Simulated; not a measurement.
# Phonon dispersion of Os

Os (space group Fm3̄m, No. 225), with a = 3.821 Å. Frequencies computed with PBEsol by density-functional perturbation theory on 4 × 4 × 4 wavevectors (a plane-wave cutoff of 420 eV and 20 × 20 × 20 k-points), at the computed lattice constants. The density of states beside it is slightly smoothed.

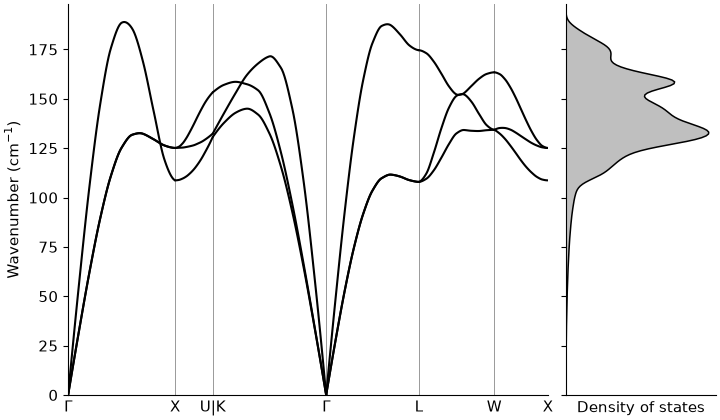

There is one atom in the primitive cell, so all three branches are acoustic. The density of states peaks near 133 cm⁻¹; half of all modes lie below 140 cm⁻¹. Along Γ–L, for example, the two lowest branches coincide: they are the transverse acoustic pair, which reaches 108 cm⁻¹ at L. At 300 K the thermal energy kT corresponds to 209 cm⁻¹; the harmonic heat capacity then reaches 96 % of the classical 3R per mole of atoms.

Os normally takes another structure (P6₃/mmc).

The underlying crystal structure is not the ambient form of Os, or its cell was measured under non-ambient conditions.

Run time: 2 min on 4 threads of Intel Xeon at 2.80GHz (Skylake/Cascade Lake), shared host (DFPT phonons, PBEsol, Os, 1 atom, k-mesh 20×20×20, cutoff 420 eV, q-mesh 4×4×4).
